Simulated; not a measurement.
# Ag: energy and stress against strain, part 3 of 3

Aim: for Ag, see how energy and stress answer to the strain pattern (1, 0, 0, 0, 0, 0).

DFT r2SCAN, scalar-relativistic, plane waves, PAW. Earlier steps stand in the parts before.

### Step 16. Changing settings: occupations.method tetrahedron, width left out

input.yaml

```yaml
crystal:
  lattice:
    - [-1.63081919, 1.655654, 1.655654]
    - [1.63081919, -1.655654, 1.655654]
    - [1.63081919, 1.655654, -1.655654]
  atoms:
    - { symbol: Ag, position: [0.0, 0.0, 0.0] }
basis:
  ecutwfc: 650.0
kpoints:
  mp_grid: { grid: [20, 20, 20] }
hamiltonian:
  xc: r2scan
scf:
  occupations: { method: tetrahedron }
output:
  forces: true
  eigenvalues: true
  stress: true
```

Run with:

```sh
$ dft run input.yaml --threads 1 --pin off --max-ram 2560MiB --backend cpu --events-out ev --progress --plain --runs-dir out
```

What it wrote (excerpt; [...] marks lines left out):

```text
Warning: output.forces, output.stress, relax.cell or npt_langevin: where a Kohn–Sham band that disperses or a degenerate level is filled in part under the method tetrahedron, the forces or the stress that this run publishes need not agree with its energy (scf.occupations.method in the [...]
Warning: RAYON_NUM_THREADS=1 ignored (pool sized by the plan → 1); use --threads N
[...]
Pseudopotentials: kind: paw
Pseudopotential: Ag, paw, valence charge 19, recommended cutoff 500 eV (meta_gga), Ag.paw
Functional definition: r2SCAN
[...]
Crystal: 1 atoms, lattice volume = 17.882 Å³
[...]
Free energy (F): -7603.910795 eV
[...]
E sigma→0 (E₀):  -7603.910795 eV
Fermi energy:    16.385644 eV
[...]
--- Forces (eV/Å), atoms counted from 1 ---
  atom   1  Ag     0.00000000    -0.00000000    -0.00000000
[...]
--- Stress (GPa, compression-positive) ---
       -2.577845       0.000000       0.000000
        0.000000      -2.445380       0.000000
        0.000000       0.000000      -2.445380
  P = ⅓ Tr σ = -2.4895 GPa (-24.895 kbar)
--- Band table (eV; the first three rows and the last of 641) ---
  k-point 0: bands = ["-78.2497", "-40.7876", "-40.7872", "-40.7872", "8.7232", "11.1641", "11.2297", "11.2297", "12.4185", "12.4913", "34.4622", "34.4622", "34.7321", "40.4165"]
[...]
```

Wall time 30 s (1 thread of AMD EPYC (Zen 3), shared host); peak memory 0.59 GiB.

| run | ending | energy change | pressure (GPa) | gap (eV) | force (eV/Å) | cycles | time |
| --- | --- | --- | --- | --- | --- | --- | --- |
| step 15 | converged | 0 | -2.3 | 0.00 | 0.00 | 6 | 35 s |
| variant | converged | -3.4 meV/atom (σ→0) | -2.5 | 0.00 | 0.00 | 6 | 30 s |

Changing the smearing moves the energy by -3.4 meV/atom (σ→0 values).

### Step 17. Point ε = 0.0100

input.yaml

```yaml
crystal:
  lattice:
    - [-1.67221054, 1.655654, 1.655654]
    - [1.67221054, -1.655654, 1.655654]
    - [1.67221054, 1.655654, -1.655654]
  atoms:
    - { symbol: Ag, position: [0.0, 0.0, 0.0] }
basis:
  ecutwfc: 650.0
kpoints:
  mp_grid: { grid: [20, 20, 20] }
hamiltonian:
  xc: r2scan
scf:
  occupations: { method: gaussian, width: 0.15 }
output:
  forces: true
  stress: true
  eigenvalues: true
```

Run with:

```sh
$ dft run input.yaml --threads 1 --pin off --max-ram 2560MiB --backend cpu --events-out ev --progress --plain --runs-dir out
```

What it wrote (excerpt; [...] marks lines left out):

```text
Warning: RAYON_NUM_THREADS=1 ignored (pool sized by the plan → 1); use --threads N
[...]
Pseudopotentials: kind: paw
Pseudopotential: Ag, paw, valence charge 19, recommended cutoff 500 eV (meta_gga), Ag.paw
Functional definition: r2SCAN
[...]
Crystal: 1 atoms, lattice volume = 18.335 Å³
Basis set: ecut = 650 eV, 675 PW (Γ), exchange–correlation on 96×96×96 points (64 copies of the dense FFT grid, shifted against one another)
[...]
--- Forces (eV/Å), atoms counted from 1 ---
  atom   1  Ag    -0.00000000     0.00000000     0.00000000
[...]
--- Stress (GPa, compression-positive) ---
       -4.201030       0.000000       0.000000
        0.000000      -4.407207      -0.000000
        0.000000      -0.000000      -4.407207
  P = ⅓ Tr σ = -4.3385 GPa (-43.385 kbar)
--- Band table (eV; the first three rows and the last of 641) ---
  k-point 0: bands = ["-78.7143", "-41.2603", "-41.2603", "-41.2597", "8.3748", "10.7529", "10.7529", "10.7933", "11.9408", "11.9856", "33.8117", "33.9796", "33.9796", "39.3558"]
[...]
```

It took 38 s on 1 thread of AMD EPYC (Zen 3), shared host; peak memory 0.6 GiB.

### Step 18. A run with other settings

input.yaml: that of step 17 with these lines changed.

```diff
@@ -14,6 +14,7 @@
 scf:
-  occupations: { method: gaussian, width: 0.15 }
+  occupations: { method: methfessel_paxton, width: 1.0 }
+  max_iter: 75
 output:
   forces: true
+  eigenvalues: true
   stress: true
-  eigenvalues: true
```

Run with:

```sh
$ dft run input.yaml --threads 1 --pin off --max-ram 2560MiB --backend cpu --events-out ev --progress --plain --runs-dir out
```

What it wrote (excerpt; [...] marks lines left out):

```text
Warning: RAYON_NUM_THREADS=1 ignored (pool sized by the plan → 1); use --threads N
band count auto-derived: 15 (N_el = 19.0; filled up to band 10; 14 by the electrons, moments and atoms)
[...]
Pseudopotentials: kind: paw
Pseudopotential: Ag, paw, valence charge 19, recommended cutoff 500 eV (meta_gga), Ag.paw
Functional definition: r2SCAN
[...]
Crystal: 1 atoms, lattice volume = 18.335 Å³
[...]
  atom   1  Ag    -0.00000000    -0.00000000    -0.00000000
[...]
--- Stress (GPa, compression-positive) ---
       -4.467940       0.000000       0.000000
        0.000000      -4.557274      -0.000000
        0.000000      -0.000000      -4.557274
  P = ⅓ Tr σ = -4.5275 GPa (-45.275 kbar)
--- Band table (eV; the first three rows and the last of 641) ---
  k-point 0: bands = ["-78.7214", "-41.2668", "-41.2668", "-41.2667", "8.3725", "10.7483", "10.7483", "10.7888", "11.9361", "11.9806", "33.8109", "33.9786", "33.9786", "39.3563", "39.6260"]
[...]
```

It took 31 s on 1 thread of AMD EPYC (Zen 3), shared host; peak memory 0.6 GiB.

### Step 19. Checking the result

The program finished normally. Convergence says nothing about whether the input makes sense.

Look at the input: scf.occupations.method is methfessel_paxton; scf.occupations.width is 1.0. Occupations are smeared over electronvolts, wider than many features of the bands.

The way back: set scf.occupations.method to gaussian and scf.occupations.width to 0.15.

| run | ending | energy change | pressure (GPa) | gap (eV) | force (eV/Å) | cycles | time |
| --- | --- | --- | --- | --- | --- | --- | --- |
| step 17 | converged | 0 | -4.3 | 0.00 | 0.00 | 6 | 38 s |
| altered | converged | -3.1 meV/atom (σ→0) | -4.5 | 0.00 | 0.00 | 6 | 31 s |

Changing the smearing moves the energy by -3.1 meV/atom (σ→0 values).

### Step 20. At ε = -0.0050

input.yaml: that of step 17 with these lines changed.

```diff
@@ -2,5 +2,5 @@
   lattice:
-    - [-1.67221054, 1.655654, 1.655654]
-    - [1.67221054, -1.655654, 1.655654]
-    - [1.67221054, 1.655654, -1.655654]
+    - [-1.64737573, 1.655654, 1.655654]
+    - [1.64737573, -1.655654, 1.655654]
+    - [1.64737573, 1.655654, -1.655654]
   atoms:
```

Run with:

```sh
$ dft run input.yaml --threads 1 --pin off --max-ram 2560MiB --backend cpu --events-out ev --progress --plain --runs-dir out
```

What it wrote (excerpt; [...] marks lines left out):

```text
[...]
SCF converged after 6 iterations
Free energy (F): -7603.906262 eV
[...]
E sigma→0 (E₀):  -7603.904150 eV
Entropy (-TS):   -0.004223 eV (-4.223 meV/atom)
Fermi energy:    16.131303 eV
[...]
--- Forces (eV/Å), atoms counted from 1 ---
  atom   1  Ag     0.00000000    -0.00000000    -0.00000000
[...]
--- Stress (GPa, compression-positive) ---
       -3.247891       0.000000       0.000000
        0.000000      -3.128708      -0.000000
        0.000000      -0.000000      -3.128708
  P = ⅓ Tr σ = -3.1684 GPa (-31.684 kbar)
--- Band table (eV; the first three rows and the last of 641) ---
  k-point 0: bands = ["-78.4350", "-40.9764", "-40.9761", "-40.9761", "8.5827", "11.0162", "11.0373", "11.0373", "12.2465", "12.2702", "34.2689", "34.2689", "34.3565", "40.0937"]
[...]
```

It took 37 s on 1 thread of AMD EPYC (Zen 3), shared host; peak memory 0.59 GiB.

### Step 21. Changing settings: xc pbe, ecutwfc left out

input.yaml: that of step 20 with these lines changed.

```diff
@@ -7,4 +7,2 @@
     - { symbol: Ag, position: [0.0, 0.0, 0.0] }
-basis:
-  ecutwfc: 650.0
 kpoints:
@@ -12,3 +10,3 @@
 hamiltonian:
-  xc: r2scan
+  xc: pbe
 scf:
@@ -17,3 +15,3 @@
   forces: true
+  eigenvalues: true
   stress: true
-  eigenvalues: true
```

Run with:

```sh
$ dft run input.yaml --threads 1 --pin off --max-ram 2560MiB --backend cpu --events-out ev --progress --plain --runs-dir out
```

What it wrote (excerpt; [...] marks lines left out):

```text
Warning: RAYON_NUM_THREADS=1 ignored (pool sized by the plan → 1); use --threads N
[...]
Pseudopotentials: kind: paw
Pseudopotential: Ag, paw, valence charge 19, recommended cutoff 420 eV (normal), Ag.paw
Functional definition: PBE
[...]
Crystal: 1 atoms, lattice volume = 18.063 Å³
Basis set: ecut = 420 eV, 369 PW (Γ), exchange–correlation on 40×40×40 points (8 copies of the dense FFT grid, shifted against one another)
[...]
--- Forces (eV/Å), atoms counted from 1 ---
  atom   1  Ag    -0.00000000    -0.00000000     0.00000000
[...]
--- Stress (GPa, compression-positive) ---
       -0.365398       0.000000       0.000000
        0.000000      -0.236819       0.000000
        0.000000       0.000000      -0.236819
  P = ⅓ Tr σ = -0.2797 GPa (-2.797 kbar)
--- Band table (eV; the first three rows and the last of 641) ---
  k-point 0: bands = ["-75.7183", "-39.1253", "-39.1249", "-39.1249", "8.7336", "11.3886", "11.4095", "11.4095", "12.6081", "12.6319", "33.6876", "33.6876", "33.7715", "39.2435"]
[...]
```

Wall time 9.8 s (1 thread of AMD EPYC (Zen 3), shared host); peak memory 0.44 GiB.

| run | ending | energy change | pressure (GPa) | gap (eV) | force (eV/Å) | cycles | time |
| --- | --- | --- | --- | --- | --- | --- | --- |
| step 20 | converged | - | -3.2 | 0.00 | 0.00 | 6 | 37 s |
| variant | converged | not comparable | -0.3 | 0.00 | 0.00 | 6 | 9.8 s |

Total energies don't compare across a change of functional; the pressure goes from -3.2 to -0.3 GPa. The cutoff changed too. Cost: 9.8 s against 37 s.

### Step 22. Point ε = 0.0175

input.yaml: that of step 20 with these lines changed.

```diff
@@ -2,5 +2,5 @@
   lattice:
-    - [-1.64737573, 1.655654, 1.655654]
-    - [1.64737573, -1.655654, 1.655654]
-    - [1.64737573, 1.655654, -1.655654]
+    - [-1.684627945, 1.655654, 1.655654]
+    - [1.684627945, -1.655654, 1.655654]
+    - [1.684627945, 1.655654, -1.655654]
   atoms:
```

Run with:

```sh
$ dft run input.yaml --threads 1 --pin off --max-ram 2560MiB --backend cpu --events-out ev --progress --plain --runs-dir out
```

What it wrote (excerpt; [...] marks lines left out):

```text
Warning: RAYON_NUM_THREADS=1 ignored (pool sized by the plan → 1); use --threads N
[...]
Pseudopotentials: kind: paw
Pseudopotential: Ag, paw, valence charge 19, recommended cutoff 500 eV (meta_gga), Ag.paw
Functional definition: r2SCAN
[...]
Crystal: 1 atoms, lattice volume = 18.472 Å³
Basis set: ecut = 650 eV, 675 PW (Γ), exchange–correlation on 96×96×96 points (64 copies of the dense FFT grid, shifted against one another)
[...]
--- Forces (eV/Å), atoms counted from 1 ---
  atom   1  Ag     0.00000000    -0.00000000     0.00000000
[...]
--- Stress (GPa, compression-positive) ---
       -4.681958       0.000000       0.000000
        0.000000      -4.985820       0.000000
        0.000000       0.000000      -4.985820
  P = ⅓ Tr σ = -4.8845 GPa (-48.845 kbar)
--- Band table (eV; the first three rows and the last of 641) ---
  k-point 0: bands = ["-78.8511", "-41.3993", "-41.3993", "-41.3985", "8.2733", "10.6147", "10.6147", "10.6839", "11.7797", "11.8559", "33.5479", "33.8354", "33.8354", "38.9336"]
[...]
```

It took 36 s on 1 thread of AMD EPYC (Zen 3), shared host; peak memory 0.6 GiB.

### Step 23. The scan collected

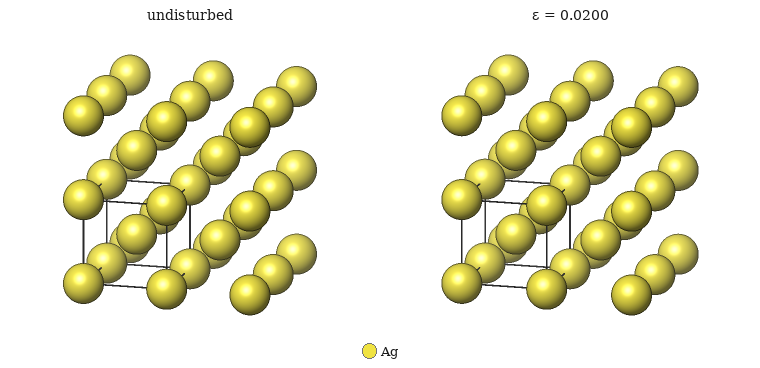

The undisturbed cell and the costliest point of the scan, at one scale, with neighbouring cells.

Collected from the runs (energy zero: the undisturbed cell):

| ε | ΔE (meV/atom) | stress on the pattern (GPa) | pressure (GPa) |
| --- | --- | --- | --- |
| -0.0200 | -6.6 | 2.23 | -1.9 |
| -0.0150 | -5.2 | 2.58 | -2.3 |
| -0.0100 | -3.7 | 2.92 | -2.8 |
| -0.0050 | -1.9 | 3.25 | -3.2 |
| 0.0000 | 0.0 | 3.57 | -3.6 |
| 0.0050 | 2.1 | 3.89 | -4.0 |
| 0.0100 | 4.4 | 4.20 | -4.3 |
| 0.0150 | 6.9 | 4.52 | -4.7 |
| 0.0175 | 8.2 | 4.68 | -4.9 |
| 0.0200 | 9.5 | 4.84 | -5.1 |

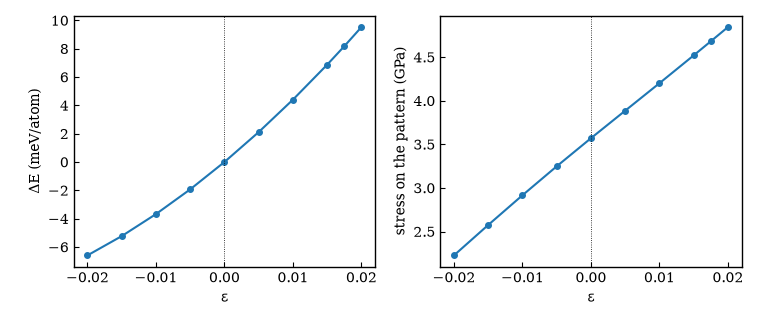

ΔE and stress on the pattern along the scan.

### Step 24. Results

The summary covers parts 1 to 3.

```
                                                                                                                                                                     quantity                                                     value
                                                                                                                                   slope of the stress at ε = 0, over ±0.0050                                                    64 GPa
                                                                                                                    step 4, run with occupations.method cold (against step 3)                                             +0.2 meV/atom
                                                                                                                step 7, run with xc rpbe, dispersion d3bjatm (against step 6)       converged; the pressure goes from -1.9 to -26.8 GPa
                                                                                                    step 9, run with mp_grid.grid [7, 7, 7], dispersion d3bj (against step 8)  -274.9 meV/atom; the pressure goes from -4.7 to -7.2 GPa
                                                                                        step 11, run with ecutwfc 33.1 Ry, ecutrho_ratio 4, n_extra_bands 1 (against step 10)                                             +3.8 meV/atom
step 13, run with pseudopotentials.kind nc, pseudopotentials.accuracy standard, mixing.algorithm anderson, mixing.beta 0.1, mixing.ndim 8, ecutwfc left out (against step 12)        converged; the pressure goes from -4.0 to -5.1 GPa
                                                                                           step 16, run with occupations.method tetrahedron, width left out (against step 15)                                             -3.4 meV/atom
```

**Reading.** Cutoff, mesh or smearing here differ from converged choices, so read the numbers with care. The slope of the stress at zero strain, 64 GPa, estimates C11 with clamped ions in this Cartesian frame. The reference stands under -3.6 GPa, so this is no zero-stress constant. The energy drops below the reference, by 6.6 meV/atom at ε = -0.0200; the cell was taken as given and not relaxed at this level.
